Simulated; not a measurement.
# CHB (triplet): one geometry, many settings

Aim: run CHB (triplet) at one geometry under a spread of methods and options, and see what each costs and gives.

Computed with an electronic-structure code, Gaussian basis. Level: the settings change from run to run.

21 further runs of the same task are left out: 7 that didn't finish, 14 set aside as unsound or not needed. Runs told in other sessions of the task aren't counted.

## 1. What is computed

The geometry is a PBE0/def2-TZVP stationary point (not a proven minimum).

3 atoms, charge 0, spin multiplicity 3.

Atoms are counted from 1 here; the program's logs count them from 0.

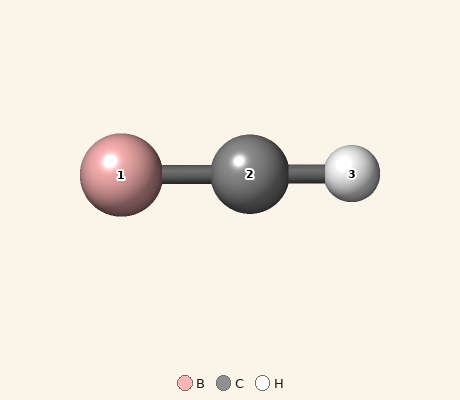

The geometry (boron pink, carbon grey, hydrogen white); atoms are numbered from 1 in the order of the file.

Coordinates:

```
B     0.00000    0.00000    1.25920
C     0.00000    0.00000   -0.09420
H     0.00000    0.00000   -1.16500
```

## 2. BCCD(T) on UHF/6-31G

Input file in.yaml:

```yaml
crystal:
  periodic: [false, false, false]
  atoms:
    - {symbol: B, position_ang: [0.000000, 0.000000, 1.259200]}
    - {symbol: C, position_ang: [0.000000, 0.000000, -0.094199]}
    - {symbol: H, position_ang: [0.000000, 0.000000, -1.165001]}
basis:
  gaussian: {orbitals: 6-31G}
magnetization: {spin_polarized: true, initial_magnetization: 2}
correlation: {method: bccd_t, electrons: valence}
```

Run with:

```sh
> dft run in.yaml --threads 1 --pin off --events-out ev --progress --plain --max-ram 2393MiB
```

The log of the run:

```text
Functional definition: HF
  name "HF"
  cite "Fock, Z. Phys. 61, 126 (1930) doi:10.1007/BF01340294"
  parent pbe
  exchange = exact_x
  correlation = 0
285 factors; integrals over basis functions are off by at most 2.3e-4 eV
mean field evaluation 1: about -1710.7726 eV, gradient 1.3e1 eV
mean field evaluation 2: about -1710.7771 eV, gradient 1.3e1 eV
mean field evaluation 4: about -1712.3520 eV, gradient 2.4e0 eV
mean field evaluation 8: about -1712.5358 eV, gradient 2.5e-1 eV
mean field evaluation 16: about -1712.3464 eV, gradient 2.4e0 eV
mean field evaluation 32: about -1712.5435 eV, gradient 9.5e-2 eV
mean field evaluation 64: about -1711.5036 eV, gradient 4.4e-6 eV
mean field evaluation 96: about -1708.4583 eV, gradient 3.8e-2 eV
mean field evaluation 128: about -1712.3248 eV, gradient 1.1e0 eV
mean field evaluation 160: about -1711.5036 eV, gradient 1.7e-6 eV
mean field -1712.54305428 eV, -62.9347964416 hartree, gradient 9.1e-6 eV, S^2 2.086888; 6 other end points of the search recorded, 0 dependent functions left out
determinant -1712.54305428 eV, -62.9347964416 hartree, with singles and doubles -1715.91821292 eV, -63.0588312338 hartree
determinant -1711.50355426 eV, -62.8965955202 hartree, with singles and doubles -1714.47473713 eV, -63.0057844767 hartree
2 core orbitals not correlated: weight in the atoms' cores, before any rotation towards them, 1.000 or more for the frozen orbitals, at most 0.000 for the correlated occupied ones
reference -1712.54305428 eV, -62.9347964416 hartree; 5, 3 occupied and 13, 15 virtual orbitals, 285 factors
second order -2.75782252 eV of doubles, -0.00000000 eV of singles
cycle   1  -3.36737457 eV  change    7.8e-3 eV  update   1.3e-2
cycle   2  -3.36587327 eV  change    1.5e-3 eV  update   5.6e-3
cycle   3  -3.36474526 eV  change    1.1e-3 eV  update   4.0e-3
cycle   4  -3.36442484 eV  change    3.2e-4 eV  update   2.0e-3
cycle   5  -3.36543977 eV  change   -1.0e-3 eV  update   8.0e-4
cycle   6  -3.36593569 eV  change   -5.0e-4 eV  update   3.7e-4
cycle   7  -3.36628833 eV  change   -3.5e-4 eV  update   1.8e-4
cycle   8  -3.36630307 eV  change   -1.5e-5 eV  update   7.2e-5
cycle   9  -3.36627340 eV  change    3.0e-5 eV  update   3.0e-5
cycle  10  -3.36626658 eV  change    6.8e-6 eV  update   1.1e-5
cycle  11  -3.36625961 eV  change    7.0e-6 eV  update   4.7e-6
perturbative correction -0.11709183 eV, -0.0043030454 hartree
Total energy: -1716.02640572 eV, -63.0628072457 hartree
```

It took 0.87 s on 1 thread of Arm Neoverse V1, shared host.

From the report: ⟨S²⟩ of the determinant 2.087 (pure triplet: 2.00); correlation -3.4834 eV; largest double amplitude 0.12.

## 3. HF (ROHF)/aug-cc-pVDZ

Input file in.yaml:

```yaml
crystal:
  periodic: [false, false, false]
  atoms:
    - {symbol: B, position_ang: [0.000000, 0.000000, 1.259200]}
    - {symbol: C, position_ang: [0.000000, 0.000000, -0.094199]}
    - {symbol: H, position_ang: [0.000000, 0.000000, -1.165001]}
basis:
  gaussian: {orbitals: aug-cc-pVDZ}
magnetization: {spin_polarized: false, initial_magnetization: 2}
hamiltonian: {xc: hf}
output: {forces: true, orbitals: {seedname: orbitals}}
```

The command is unchanged.

The log of the run:

```text
Functional definition: HF
  name "HF"
  cite "Fock, Z. Phys. 61, 126 (1930) doi:10.1007/BF01340294"
  parent pbe
  exchange = exact_x
  correlation = 0
553 factors; integrals over basis functions are off by at most 1.3e-3 eV
mean field evaluation 1: about -1711.1596 eV, gradient 1.9e1 eV
mean field evaluation 2: about -1711.1601 eV, gradient 1.9e1 eV
mean field evaluation 4: about -1713.1441 eV, gradient 2.9e0 eV
mean field evaluation 8: about -1713.2184 eV, gradient 4.0e-4 eV
mean field evaluation 16: about -1712.3042 eV, gradient 1.1e-1 eV
mean field -1713.21835142 eV, -62.9596131537 hartree, gradient 2.7e-5 eV, S^2 2.000000; 1 other end points of the search recorded, 0 dependent functions left out
the calculation of the forces begins
reference -1713.21835142 eV, -62.9596131537 hartree; 7, 5 occupied and 48, 50 virtual orbitals, 553 factors
Total energy: -1713.21835142 eV, -62.9596131537 hartree
Atom 0 at     0.000000     0.000000     1.259200 Å, force     0.000000     0.000000    -0.469078 eV/Å
Atom 1 at     0.000000     0.000000    -0.094199 Å, force    -0.000000    -0.000000     0.330088 eV/Å
Atom 2 at     0.000000     0.000000    -1.165001 Å, force     0.000000     0.000000     0.138990 eV/Å
Dipole moment:    -0.000000     0.000000    -0.029603 e Å
```

Run time: 0.45 s. Hardware: 1 thread of Arm Neoverse V1, shared host.

## 4. CCSDT/STO-3G

Edit in.yaml of step 3 so:

```diff
@@ -7,5 +7,6 @@
 basis:
-  gaussian: {orbitals: aug-cc-pVDZ}
+  gaussian: {orbitals: STO-3G}
 magnetization: {spin_polarized: false, initial_magnetization: 2}
-hamiltonian: {xc: hf}
-output: {forces: true, orbitals: {seedname: orbitals}}
+hamiltonian: {xc: {name: r2SCAN}}
+correlation: {method: ccsdt, electrons: all}
+output: {forces: true}
```

The command is unchanged.

The log of the run:

```text
Functional definition: r2SCAN
  name "r2SCAN"
  cite "Furness, Kaplan, Ning, Perdew & Sun, J. Phys. Chem. Lett. 11, 8208 (2020) doi:10.1021/acs.jpclett.0c02405"
  cite "Furness, Kaplan, Ning, Perdew & Sun, J. Phys. Chem. Lett. 11, 9248 (2020) doi:10.1021/acs.jpclett.0c03077"
  parent r2scan
  parameter k0 = 0.174
  parameter k1 = 0.065
  parameter a1 = 4.9479
  exchange = r2scan_x(k0 = k0, k1 = k1, a1 = a1)
  correlation = r2scan_c
167 factors; integrals over basis functions are off by at most 3.3e-8 eV
mean field evaluation 1: about -1699.8842 eV, gradient 7.4e0 eV
mean field evaluation 2: about -1699.8417 eV, gradient 7.3e0 eV
mean field evaluation 4: about -1700.0388 eV, gradient 1.4e0 eV
mean field evaluation 8: about -1700.0483 eV, gradient 2.4e-3 eV
mean field evaluation 16: about -1700.0527 eV, gradient 4.2e-1 eV
mean field -1700.04827267 eV, -62.4756216866 hartree, gradient 1.5e-6 eV, S^2 2.000000; 2 other end points of the search recorded, 0 dependent functions left out
mean field evaluation 32: about -1689.1238 eV, gradient 3.9e-1 eV
mean field evaluation 64: about -1684.1276 eV, gradient 1.5e1 eV
mean field evaluation 96: about -1689.2848 eV, gradient 1.0e0 eV
reference -1690.26209404 eV, -62.1159862553 hartree; 7, 5 occupied and 4, 6 virtual orbitals, 167 factors
second order -2.42672620 eV of doubles, -0.07449466 eV of singles
cycle   1  -2.79109815 eV  change   -2.9e-1 eV  update   7.7e-2
cycle   2  -3.00618605 eV  change   -2.2e-1 eV  update   3.5e-2
cycle   3  -3.14267709 eV  change   -1.4e-1 eV  update   2.0e-2
cycle   4  -3.16924997 eV  change   -2.7e-2 eV  update   1.0e-2
cycle   5  -3.17932677 eV  change   -1.0e-2 eV  update   6.1e-3
cycle   6  -3.18419125 eV  change   -4.9e-3 eV  update   3.0e-3
cycle   7  -3.18526758 eV  change   -1.1e-3 eV  update   9.2e-4
cycle   8  -3.18584721 eV  change   -5.8e-4 eV  update   3.4e-4
cycle   9  -3.18579429 eV  change    5.3e-5 eV  update   1.7e-4
cycle  10  -3.18588040 eV  change   -8.6e-5 eV  update   9.7e-5
cycle  11  -3.18588875 eV  change   -8.4e-6 eV  update   5.4e-5
cycle  12  -3.18589010 eV  change   -1.3e-6 eV  update   2.8e-5
cycle  13  -3.18585852 eV  change    3.2e-5 eV  update   1.1e-5
cycle  14  -3.18585784 eV  change    6.8e-7 eV  update   4.0e-6
cycle  15  -3.18586106 eV  change   -3.2e-6 eV  update   1.7e-6
cycle  16  -3.18586237 eV  change   -1.3e-6 eV  update   6.3e-7
the calculation of the forces begins
Total energy: -1693.44795641 eV, -62.2330645378 hartree
Atom 0 at     0.000000     0.000000     1.259200 Å, force     0.000000     0.000000    -0.260521 eV/Å
Atom 1 at     0.000000     0.000000    -0.094199 Å, force     0.000000     0.000000     1.494644 eV/Å
Atom 2 at     0.000000     0.000000    -1.165001 Å, force    -0.000000     0.000000    -1.234122 eV/Å
Dipole moment:     0.000000    -0.000000    -0.039679 e Å
```

Wall time 2.8 s (1 thread of Arm Neoverse V1, shared host).

From the report: correlation -3.1859 eV; T1 0.014; largest double amplitude 0.17. The orbitals are Kohn-Sham ones, so correlation energy and T1 don't compare with those on Hartree-Fock orbitals.

## 5. CCSDT(Q)/B/6-31G

Edit in.yaml of step 4 so:

```diff
@@ -7,6 +7,5 @@
 basis:
-  gaussian: {orbitals: STO-3G}
+  gaussian: {orbitals: 6-31G}
 magnetization: {spin_polarized: false, initial_magnetization: 2}
 hamiltonian: {xc: {name: r2SCAN}}
-correlation: {method: ccsdt, electrons: all}
-output: {forces: true}
+correlation: {method: ccsdt_q_b, electrons: valence}
```

Same command.

The log of the run:

```text
Functional definition: r2SCAN
  name "r2SCAN"
  cite "Furness, Kaplan, Ning, Perdew & Sun, J. Phys. Chem. Lett. 11, 8208 (2020) doi:10.1021/acs.jpclett.0c02405"
  cite "Furness, Kaplan, Ning, Perdew & Sun, J. Phys. Chem. Lett. 11, 9248 (2020) doi:10.1021/acs.jpclett.0c03077"
  parent r2scan
  parameter k0 = 0.174
  parameter k1 = 0.065
  parameter a1 = 4.9479
  exchange = r2scan_x(k0 = k0, k1 = k1, a1 = a1)
  correlation = r2scan_c
440 factors; integrals over basis functions are off by at most 9.4e-8 eV
mean field evaluation 1: about -1719.1762 eV, gradient 3.0e1 eV
mean field evaluation 2: about -1719.1751 eV, gradient 3.0e1 eV
mean field evaluation 4: about -1721.0512 eV, gradient 1.4e1 eV
mean field evaluation 8: about -1722.0298 eV, gradient 6.3e-2 eV
mean field evaluation 16: about -1722.0298 eV, gradient 5.1e-6 eV
mean field evaluation 32: about -1720.2252 eV, gradient 4.5e-1 eV
mean field -1722.02981560 eV, -63.2834284897 hartree, gradient 2.4e-6 eV, S^2 2.000000; 3 other end points of the search recorded, 0 dependent functions left out
mean field evaluation 64: about -1711.6124 eV, gradient 7.8e-1 eV
2 core orbitals not correlated: weight in the atoms' cores, before any rotation towards them, 1.000 or more for the frozen orbitals, at most 0.000 for the correlated occupied ones
reference -1712.30719345 eV, -62.9261287159 hartree; 5, 3 occupied and 13, 15 virtual orbitals, 440 factors
second order -3.02735437 eV of doubles, -0.11139133 eV of singles
cycle   1  -3.35055778 eV  change   -2.1e-1 eV  update   6.9e-2
cycle   2  -3.58608055 eV  change   -2.4e-1 eV  update   3.3e-2
cycle   3  -3.70669002 eV  change   -1.2e-1 eV  update   1.9e-2
cycle   4  -3.70792310 eV  change   -1.2e-3 eV  update   9.0e-3
cycle   5  -3.71362165 eV  change   -5.7e-3 eV  update   5.9e-3
cycle   6  -3.72159683 eV  change   -8.0e-3 eV  update   3.1e-3
cycle   7  -3.72233630 eV  change   -7.4e-4 eV  update   1.3e-3
cycle   8  -3.72289614 eV  change   -5.6e-4 eV  update   4.9e-4
cycle   9  -3.72284991 eV  change    4.6e-5 eV  update   1.7e-4
cycle  10  -3.72288451 eV  change   -3.5e-5 eV  update   8.7e-5
cycle  11  -3.72294243 eV  change   -5.8e-5 eV  update   5.5e-5
cycle  12  -3.72293582 eV  change    6.6e-6 eV  update   3.3e-5
cycle  13  -3.72294031 eV  change   -4.5e-6 eV  update   1.6e-5
cycle  14  -3.72292036 eV  change    2.0e-5 eV  update   7.7e-6
cycle  15  -3.72291554 eV  change    4.8e-6 eV  update   3.3e-6
cycle  16  -3.72291528 eV  change    2.6e-7 eV  update   1.7e-6
cycle  17  -3.72291551 eV  change   -2.4e-7 eV  update   8.0e-7
perturbative correction -0.01074089 eV, -0.0003947204 hartree
Total energy: -1716.04084986 eV, -63.0633380579 hartree
```

It took 4.7 s on 1 thread of Arm Neoverse V1, shared host.

From the report: correlation -3.7337 eV; T1 0.017; largest double amplitude 0.13. The orbitals are Kohn-Sham ones, so correlation energy and T1 don't compare with those on Hartree-Fock orbitals.

## 6. CISD/x2c-TZVPPall

Edit in.yaml of step 5 so:

```diff
@@ -7,5 +7,4 @@
 basis:
-  gaussian: {orbitals: 6-31G}
+  gaussian: {orbitals: x2c-TZVPPall}
 magnetization: {spin_polarized: false, initial_magnetization: 2}
-hamiltonian: {xc: {name: r2SCAN}}
-correlation: {method: ccsdt_q_b, electrons: valence}
+correlation: {active_space: {ras: {orbitals: [3, 2, 69], electrons: 8, max_holes: 2, max_particles: 2}, fixed_orbitals: true}}
```

The command is unchanged.

The log of the run:

```text
Functional definition: HF
  name "HF"
  cite "Fock, Z. Phys. 61, 126 (1930) doi:10.1007/BF01340294"
  parent pbe
  exchange = exact_x
  correlation = 0
461 factors; integrals over basis functions are off by at most 1.3e-3 eV
mean field evaluation 1: about -1712.2644 eV, gradient 1.8e1 eV
mean field evaluation 2: about -1712.2672 eV, gradient 1.8e1 eV
mean field evaluation 4: about -1714.1123 eV, gradient 3.0e0 eV
mean field evaluation 8: about -1714.1852 eV, gradient 3.7e-4 eV
mean field evaluation 16: about -1713.2814 eV, gradient 1.6e-4 eV
mean field -1714.18516908 eV, -62.9951430472 hartree, gradient 2.3e-6 eV, S^2 2.000000; 5 other end points of the search recorded, 0 dependent functions left out
reference -1714.18516908 eV, -62.9951430472 hartree; 7, 5 occupied and 69, 71 virtual orbitals, 461 factors
state -1719.77487180 eV, -63.2005608334 hartree
Total energy: -1719.77487180 eV, -63.2005608334 hartree
Relativity: scalar
```

Run time: 6.5 s. Hardware: 1 thread of Arm Neoverse V1, shared host.

From the report: 101,150 determinants.

## 7. The runs in one table

Where basis and cores are those of an earlier FCI/6-31G run (-1716.0651 eV), and the records show the same count of frozen orbitals and kind of state, the miss against it is given; a blank cell means that this couldn't be shown.

```
                                level  correlated  functions  energy (eV)  from FCI (meV)    time
                 BCCD(T) on UHF/6-31G     valence         20   -1716.0264            38.7  0.87 s
                HF (ROHF)/aug-cc-pVDZ                     55   -1713.2184                  0.45 s
    CCSDT/STO-3G (on r2SCAN orbitals)         all         11   -1693.4480                   2.8 s
CCSDT(Q)/B/6-31G (on r2SCAN orbitals)     valence         20   -1716.0408            24.3   4.7 s
                    CISD/x2c-TZVPPall     valence         76   -1719.7749                   6.5 s
```

## 8. What came out

| quantity | value |
| --- | --- |
| runs | 5 |
| quickest | HF (ROHF)/aug-cc-pVDZ, 0.45 s |
| slowest | CISD/x2c-TZVPPall, 6.5 s |

**Reading.** Total energies in different bases, with other cores or another treatment of relativity can't be set against each other. CISD/x2c-TZVPPall took 14 times as long as HF (ROHF)/aug-cc-pVDZ; the jobs differ in more than the method. Among the correlated runs with a miss given, it spans +24 to +39 meV. Cores frozen from Kohn-Sham orbitals shift the total energy.
